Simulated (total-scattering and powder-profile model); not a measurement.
# Co₇Mo₆: the same G(r) from short and from long data

Co₇Mo₆ in the trigonal space group R3̄m, a = 4.762 Å and c = 25.615 Å. G(r) was computed from the structure for X-rays, with the data cut at Q = 8 and 18 Å⁻¹.

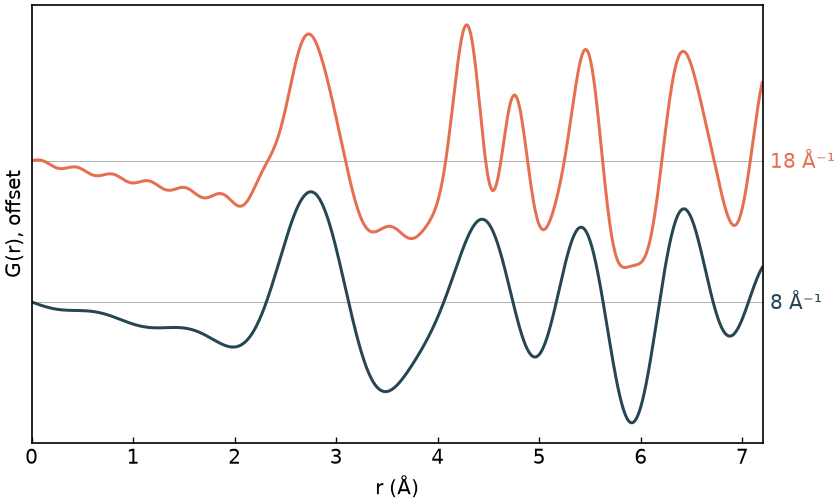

Two distances can be told apart only if they differ by about π/Q_max, which is 0.39 Å at 8 Å⁻¹ and 0.17 Å at 18 Å⁻¹. Thermal motion sets another limit: the pairs at the first distance alone give a peak about 0.25 Å wide, however far the data go. The cut also leaves ripples around every peak, with a period of about 2π/Q_max, 0.79 Å in the lowest curve. They are no distances, though they look like small peaks.
